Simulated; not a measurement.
# Al2O3 (Cmcm): relaxation of the ions, by script

Wanted for Al2O3 (Cmcm): a relaxation of the ions.

All numbers are computed with the Python package of the program. Level of theory: DFT PBEsol, plane waves, PAW.

**1. The structure**

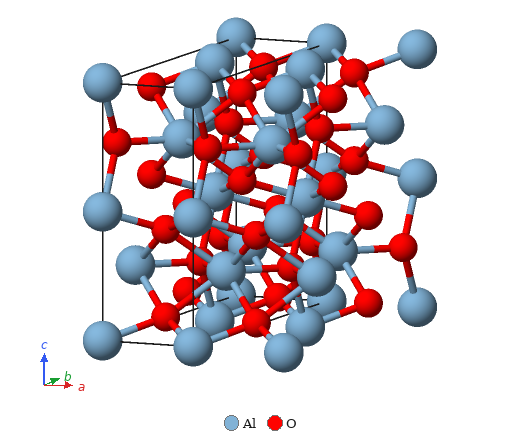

The structure that the script starts from, seen slightly off an axis (aluminium light blue, oxygen red). 2×1×1 cells are drawn. The cell is the conventional one. Atoms on cell faces are repeated.

The script holds or builds the structure itself.

**2. Script**

The input, run_relax.py:

```python
"""Geometry optimisation of Al2O3 from a disturbed start."""

from pathlib import Path
import json
import warnings

import dft as az
import matplotlib.pyplot as plt
import numpy as np


def main() -> None:
    warnings.simplefilter("ignore", az.DeckWarning)

    lattice = az.Lattice.of(
        [1.336959, -4.477065, 0.0],
        [1.336959, 4.477065, 0.0],
        [0.0, 0.0, 7.045032],
    )
    sites = [
        ("Al", [0.0, 0.0, 0.5]),
        ("Al", [0.246019, 0.753981, 0.75]),
        ("Al", [0.753981, 0.246019, 0.25]),
        ("Al", [0.0, 0.0, 0.0]),
        ("O", [0.6332, 0.3668, 0.919938]),
        ("O", [0.892661, 0.107339, 0.75]),
        ("O", [0.3668, 0.6332, 0.080062]),
        ("O", [0.3668, 0.6332, 0.419938]),
        ("O", [0.107339, 0.892661, 0.25]),
        ("O", [0.6332, 0.3668, 0.580062]),
    ]
    system = az.Crystal(lattice=lattice)
    for symbol, position in sites:
        system = system.atom(symbol, position)

    base = (
        system.calculation()
        .functional("pbesol")
        .kpoints(5, 5, 2)  # the mesh must be finer for metals
        .occupations("fixed")
        .relax(force_tolerance=0.05, max_steps=100, random_displacement=True, displacement_amplitude=0.1, displacement_seed=542)  # relax until the tolerances are met
        .potential_components()
        .density_of_states(energy_step=0.1, nscf_kmesh_spacing=0.2)  # states per eV and cell
        .band_table()
    )
    done = base.run(threads=1, events_out="al2o3.ndjson")
    with open("al2o3.ndjson") as stream:
        events = [json.loads(line) for line in stream]
    steps = [e["data"] for e in events if e["event"] == "relax_step"]
    summary = done.report
    for s in steps:
        flag = "" if s["accepted"] else "  (rejected)"
        print("step %2d  E = %.5f eV  largest force component = %.4f eV/A%s" % (s["step"], s["lagrangian_ev"], s["allowed_force_max_ev_ang"], flag))

    first, last = steps[0], steps[-1]
    symbols = [site.symbol for site in done.lattice.sites]
    print(f"energy gained {first['lagrangian_ev'] - last['lagrangian_ev']:.4f} eV in {len(steps) - 1} steps")

    moved = np.linalg.norm(np.array(last["positions_ang"]) - np.array(first["positions_ang"]), axis=1)
    print("displacement by atom (A):", " ".join(f"{s}:{d:.3f}" for s, d in zip(symbols, moved)))

    fig, (top, bottom) = plt.subplots(2, 1, sharex=True, figsize=(4.5, 4))
    top.plot([s["lagrangian_ev"] - last["lagrangian_ev"] for s in steps], "o-")
    top.set_ylabel("E - E(final) (eV)")
    bottom.semilogy([max(s["allowed_force_max_ev_ang"], 1e-6) for s in steps], "s-")
    bottom.set(xlabel="step", ylabel="largest force (eV/A)")
    fig.tight_layout()
    fig.savefig("relax.png", dpi=100)

    print("relaxed fractional positions")
    for site in done.lattice.sites:
        print(f"  {site.symbol:2s}", " ".join(f"{v % 1:8.5f}" for v in np.round(site.position_frac, 5)))

    energy = summary["free_energy_ev"]
    print("Al2O3: {:.6f} eV = {:.6f} Ry = {:.6f} Ha".format(energy, energy / 13.605693, energy / 27.211386))
    print("Fermi level {:.4f} eV, {} k-points, {} symmetry operations".format(summary["fermi_energy_ev"], summary["n_kpoints"], summary["n_symmetry_ops"]))

    folder = Path(done.write_results("parts"))
    text = (folder / "v_comp_z.tsv").read_text().splitlines()
    rows = np.array([line.split() for line in text if not line.startswith("#")], dtype=float)
    print(text[0])
    print(np.array2string(rows[:: max(len(rows) // 12, 1)], precision=3, suppress_small=True))

    dos = done.density_of_states()
    energy = np.asarray(dos.energies_ev) - dos.fermi_ev
    top = min(levels[-1] for levels in summary["eigenvalues_ev"]) - dos.fermi_ev  # the computed bands end here
    fig, ax = plt.subplots(figsize=(5, 3.2))
    for spin, channel in enumerate(dos.channels):
        ax.plot(energy, (-1) ** spin * np.asarray(channel.g_bin_mean_per_ev), lw=1)
    ax.axvline(0, color="k", ls=":")
    ax.set(xlim=(-6, min(6, top)), xlabel="E - E_F (eV)", ylabel="states/eV", title="Al2O3")
    fig.tight_layout()
    fig.savefig("dos.png", dpi=100)
    print("states below E_F:", round(float(np.interp(0.0, energy, dos.spin_summed_integrated)), 3))


if __name__ == "__main__":
    main()
```

**3. The calls as engine input**

The engine receives this input:

```yaml
crystal:
  lattice:
    - [1.336959, -4.477065, 0.0]
    - [1.336959, 4.477065, 0.0]
    - [0.0, 0.0, 7.045032]
  atoms:
    - { symbol: Al, position: [0.0, 0.0, 0.5] }
    - { symbol: Al, position: [0.246019, 0.753981, 0.75] }
    - { symbol: Al, position: [0.753981, 0.246019, 0.25] }
    - { symbol: Al, position: [0.0, 0.0, 0.0] }
    - { symbol: O, position: [0.6332, 0.3668, 0.919938] }
    - { symbol: O, position: [0.892661, 0.107339, 0.75] }
    - { symbol: O, position: [0.3668, 0.6332, 0.080062] }
    - { symbol: O, position: [0.3668, 0.6332, 0.419938] }
    - { symbol: O, position: [0.107339, 0.892661, 0.25] }
    - { symbol: O, position: [0.6332, 0.3668, 0.580062] }
kpoints:
  mp_grid:
    grid: [5, 5, 2]
hamiltonian:
  xc: pbesol
scf:
  occupations:
    method: fixed
relax:
  f_tol: 0.05
  max_steps: 100
  random_displacement:
    amplitude: 0.1
    seed: 542
output:
  write_potential_components: true
  dos:
    de: 0.1
    nscf_kmesh:
      kspacing: 0.2
  eigenvalues: true
```

**4. The run**

Launch:

```console
> python run_relax.py
```

Output:

```text
step  1  E = -5475.26087 eV  largest force component = 3.2797 eV/A
step  2  E = -5475.89581 eV  largest force component = 1.6037 eV/A
step  3  E = -5476.15383 eV  largest force component = 0.1304 eV/A
step  4  E = -5476.15668 eV  largest force component = 0.0193 eV/A
energy gained 0.8958 eV in 3 steps
displacement by atom (A): Al:0.079 Al:0.108 Al:0.114 Al:0.087 O:0.081 O:0.093 O:0.108 O:0.094 O:0.093 O:0.081
relaxed fractional positions
  Al  0.99553  0.00094  0.50012
  Al  0.24232  0.75585  0.74887
  Al  0.75131  0.24805  0.24886
  Al  0.99791  0.00275  0.00011
  O   0.63234  0.36876  0.92302
  O   0.88892  0.10935  0.75053
  O   0.36386  0.63691  0.07872
  O   0.36108  0.63492  0.42302
  O   0.10462  0.89444  0.25052
  O   0.62945  0.36667  0.57871
Al2O3: -5476.156679 eV = -402.490096 Ry = -201.245048 Ha
Fermi level 8.8948 eV, 26 k-points, 1 symmetry operations
# z_ang	v_loc[eV]	v_h[eV]	v_xc[eV]
[[  0.      3.54    1.101 -12.524]
 [  0.587   1.292   1.546 -11.656]
 [  1.174   7.392  -1.655 -11.411]
 [  1.761   2.962  -0.526 -12.27 ]
 [  2.348   7.729  -1.856 -11.351]
 [  2.935   1.568   1.36  -11.626]
 [  3.523   3.542   1.098 -12.524]
 [  4.11    1.296   1.543 -11.656]
 [  4.697   7.397  -1.659 -11.41 ]
 [  5.284   2.961  -0.524 -12.27 ]
 [  5.871   7.722  -1.85  -11.352]
 [  6.458   1.562   1.365 -11.626]]
states below E_F: 47.997
```

Wall time 33 s (1 thread of AMD EPYC 9R45 (Zen 5), shared host); peak memory 0.87 GiB.

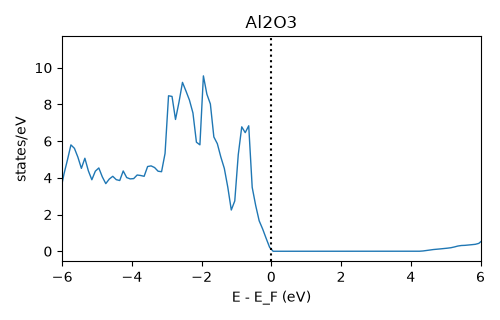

The script's own figure, dos.png.

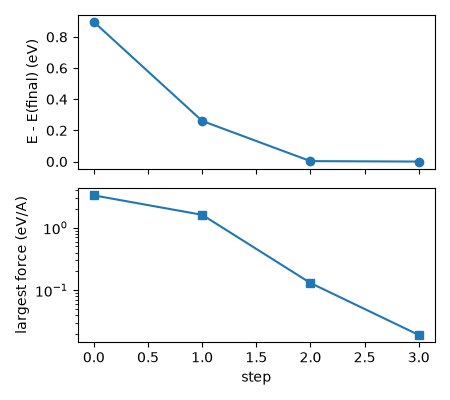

relax.png, as the script drew it.

A comment line of the script is reworded here; the code is as run.

**5. Size and end state of the run**

The report of the run holds:

```tsv
item	value
SCF cycles in all	24
k-points solved	26
plane waves	1677
bands	34
valence electrons	48
free energy (eV)	-5476.15668
Fermi level (eV)	8.895
lowest empty less highest filled level on the mesh, by band count (eV)	4.207
```

**6. Path of the relaxation**

The steps of the relaxation:

```
step  E - E(step 1) (eV/cell)  largest force component (eV/Å)
   1                   0.0000                          3.2797
   2                  -0.6349                          1.6037
   3                  -0.8930                          0.1304
   4                  -0.8958                          0.0193
```

Step 1 is the start.

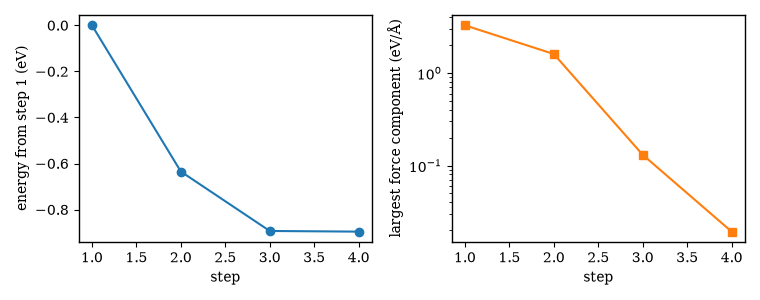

Energy and largest force along the relaxation.

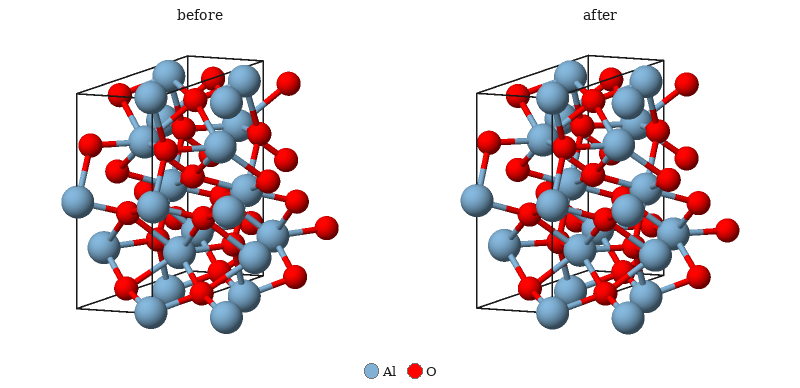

The structure before (left) and after (right) the relaxation, drawn at the same scale.

**7. Density of states**

From dos.tsv among the run's results, states per cell in windows of 2 eV from the Fermi level (on a coarse mesh the curve is spiky, and it ends where the bands solved end):

```tsv
from	to	states
-10	-8	0.00
-8	-6	5.84
-6	-4	8.83
-4	-2	12.18
-2	0	9.15
0	2	0.00
2	4	0.00
4	6	0.36
6	8	3.88
```

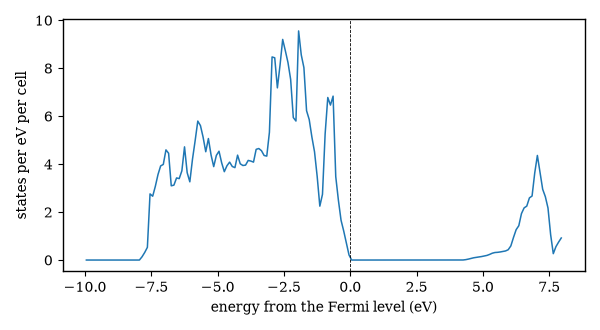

Density of states.

**8. Results**

```
                    quantity                              value
                 free energy  -5476.1567 eV (-547.6157 eV/atom)
     moves of the relaxation                                  3
               energy gained                      89.6 meV/atom
last largest force component                        0.0193 eV/Å
```

What this shows: The relaxation took 3 moves; the largest shift is 0.114 Å, of atom 3 (Al). The script had first distorted the structure, so the gain undoes that, in part or whole. Within 0.02 Å the atoms end in space group Cmcm, from P1 at the start. Reading the output:
- Along an axis with an odd division the mesh misses the point at one half; a gap read on a finite mesh is an upper bound on this functional's gap.
- The count of states below the Fermi level is interpolated on the energy grid.
- With fixed filling the reported Fermi level is the top filled level among the k-points of the SCF.
- Energy and stress may still move on a finer k-point mesh.
- The zero of the levels is a convention of the potentials, so an absolute Fermi energy is no work function.
- Energies along a relaxation are free energies. A last row that repeats the one before re-solves the same geometry more tightly.
- The first row is the displaced cell, and groups found at tight tolerances show what the force threshold leaves of the kick.
- The crystal has a gap of about 4.21 eV on the mesh; bins of finite width blur the band edges.
- This cell is a computed structure, which may not be the phase found in nature.
- The density of states is complete only as far up as bands were computed.
